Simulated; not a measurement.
A series of runs on NaSrYWO6 (F-43m).

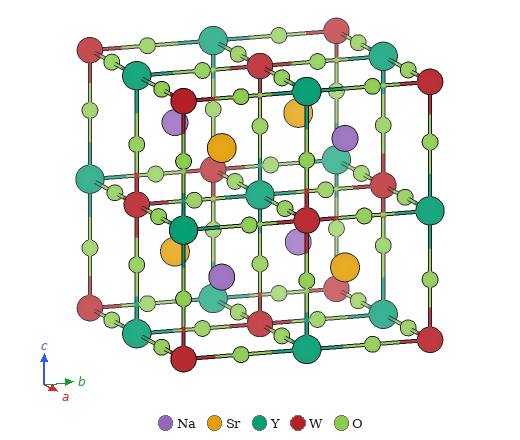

The structure (sodium purple, strontium orange, yttrium teal, tungsten red, oxygen green). Some periodic images of atoms are drawn too.

```xyz
10
Lattice="0.0000 4.1720 4.1720 4.1720 0.0000 4.1720 4.1720 4.1720 0.0000" Properties=species:S:1:pos:R:3 pbc="T T T"
Na    2.0860    2.0860    2.0860
Sr    6.2580    6.2580    6.2580
Y     4.1720    4.1720    4.1720
W     0.0000    0.0000    0.0000
O     1.9470    4.1720    4.1720
O     6.3971    4.1720    4.1720
O     4.1720    4.1720    6.3971
O     4.1720    4.1720    1.9470
O     4.1720    1.9470    4.1720
O     4.1720    6.3971    4.1720
```

The cell and positions are those that the Materials Project relaxed with its own functionals (PBE, PBE+U or r2SCAN), kept fixed. Spin-orbit coupling is left out unless a run names it.

Gaps on one mesh (4×4×4 mesh, 605 empty bands, screening to 150 eV, PAW set soft_1 files) as the start is changed. Program: an electronic-structure code.

| run | U (eV) | start gap (eV) | G0W0 gap (eV) |
| --- | --- | --- | --- |
| PBE | 0 | 2.453 | 3.775 |
| PBE+U(Y-d,8) | 8 | 2.921 | 4.171 |
| PBE+U(Y-d,10) | 10 | 3.015 | 4.294 |

Fit the last column against U by a straight line and predict the withheld run, PBE+U(Y-d,6) (U = 6). How good is the prediction?

Least squares: the means are x = 6 and y = 4.080 eV; Σ(x − x̄)(y − ȳ) = 2.868 and Σ(x − x̄)² = 56, so the slope is 0.05122.

G0W0: 3.773 +0.0512 x eV, with an r.m.s. residual of 0.008 eV. It predicts 4.080 eV; the run gave 4.051 eV, a miss of −0.029 eV, 6 % of the range of the series. The prediction is good.

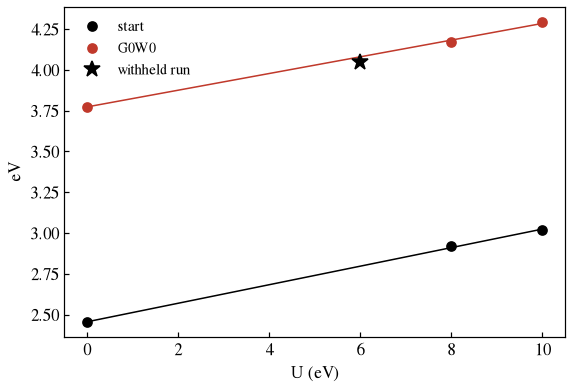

The fit and the withheld run.

The start's gap rises by 0.06 eV per unit and the G0W0 gap by 0.05 eV, 90 % of it: G0W0 removes part of the dependence on its start, not all.

Limits: not at the basis limit; no spin-orbit coupling.

Wall times in the study that this comes from, which may hold more runs than are used here (G0W0, NaSrYWO6, 10 atoms, k-mesh 4×4×4, cutoff 420 eV, 605 empty bands, screening cutoff 150 eV, contour deformation), all on 1 × NVIDIA H100 80GB HBM3 (shared by up to 6 runs) with 2 threads of AMD EPYC 7R13 (Zen 3), shared host:

| level | runs | wall time |
| --- | --- | --- |
| PBE | 1 | 21 s |
| PBE+U | 3 | 32 to 41 s each |

[Paths, hosts, dates, memory and timing lines, banners, echoed tables and standing remarks are left out of the program output.]

[Logs are printed without paths, hosts, clocks, repeated set-up lines and the standing remarks that a program may print on its own settings, such as how far it seeks lower states.]

[Runs of the session that timed out or met a known fault of the program may be left out.]

[Cells called generated may have been cut or substituted from an entry of the Crystallography Open Database or the Materials Project.]

[Hosts, paths, dates, database ids (printed as entryN), source tags and the programs' standing remarks are cut or masked in the printed files.]
